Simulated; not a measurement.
The system is LiCuO2, space group P3m1.

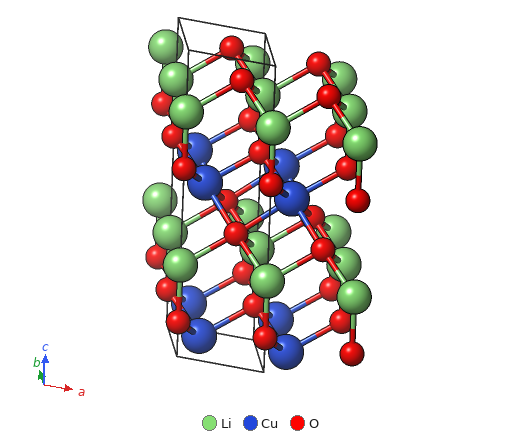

The structure (lithium green, copper blue, oxygen red). 2×2×1 cells are drawn. Some periodic images of atoms are drawn too.

The structure is trigonal, space group P3m1 (No. 156). The conventional cell has a = 2.968 Å, b = 2.968 Å, c = 5.090 Å, α = 90.00°, β = 90.00°, γ = 120.00°. Li has 4 O at 1.89 to 2.00 Å nearest. Nearest to Cu lie 6 O at 1.99 to 2.07 Å. Nearest to O lie 3 Li at 2.00 Å and 3 Cu at 2.07 Å. Nearest to O lie 1 Li at 1.89 Å and 3 Cu at 1.99 Å. Farther neighbours and most contacts between anions are not listed.

```
Li Cu O
1.0
     2.96846    0.00000    0.00000
    -1.48423    2.57076    0.00000
     0.00000    0.00000   10.18090
Li Cu O
2 2 4
Direct
  0.00000 0.00000 0.29824
  0.00000 0.00000 0.79824
  0.33333 0.66667 0.01373
  0.33333 0.66667 0.51373
  0.66667 0.33333 0.39988
  0.66667 0.33333 0.89988
  0.00000 0.00000 0.11265
  0.00000 0.00000 0.61265
```

Method: PBEsol with U = 6 eV on Cu d; plane-wave spin-polarised DFT, collinear, default PAW files, exchange couplings from one run's states. Settings: cutoff 420 eV, 10×10×3 k-mesh, Fermi-Dirac occupations, smearing width 0.1 eV, search for lower states off, 14×14×4 mesh for the sums, bands up to c51, starting moments 0 0 0.8 -0.8 0 0 0 0 μB. Functional: PBEsol with U = 6 eV on Cu d. Couplings at constrained moments. The cell is a computed entry of a database, at its computed volume; whether it is the phase that this substance takes at low temperature was not checked, so the results belong to this structure alone. The program's own search for lower states was off in the run that this rests on.

Adiabatic magnons with no anisotropy gap and no damping.

**Question.** What does the calculation give for the magnon branches?

Without anisotropy a common turn of all spins costs nothing, so the lowest branch starts at zero at Γ. On this path the spectrum ends at 192 meV (at L). No branch goes negative on this path.

Magnon branches along the path, in meV:

```tsv
point	branch 1	branch 2
Γ	0.0	0.0
M	192.2	192.2
K	178.4	178.4
Γ	0.0	0.0
A	4.4	4.4
L	192.3	192.3
H	178.4	178.4
```

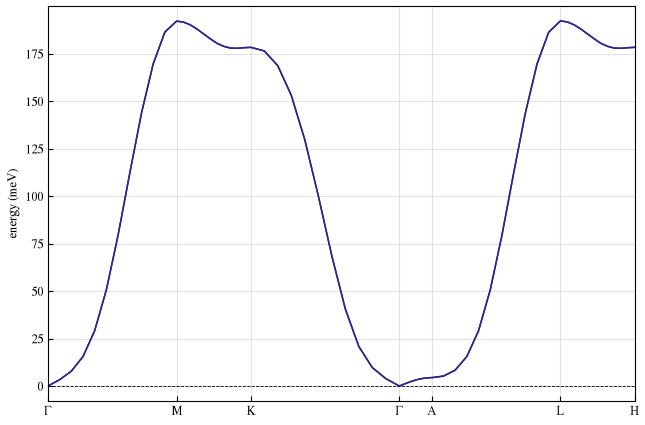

Magnon branches along the path.

Run time: 40 min on 2 threads of Arm Neoverse V1, shared host (SCF, exchange couplings and bands, from a saved state, PBEsol+U, spin-polarised, LiCuO2, 8 atoms, k-mesh 10×10×3, cutoff 420 eV). The earlier runs whose files it reads are not counted.

[Logs and program files are shortened in this print: banners, set-up blocks, solver, clock and traceback lines can be left out without a mark of their own.]

[Logs are printed without paths, hosts, clocks, repeated set-up lines and the standing remarks that a program may print on its own settings, such as how far it seeks lower states.]

[Hosts, paths, dates, database ids (printed as entryN), source tags and the programs' standing remarks are cut or masked in the printed files.]

[Where a cell is said to come from a database of computed structures, the database is the Materials Project.]
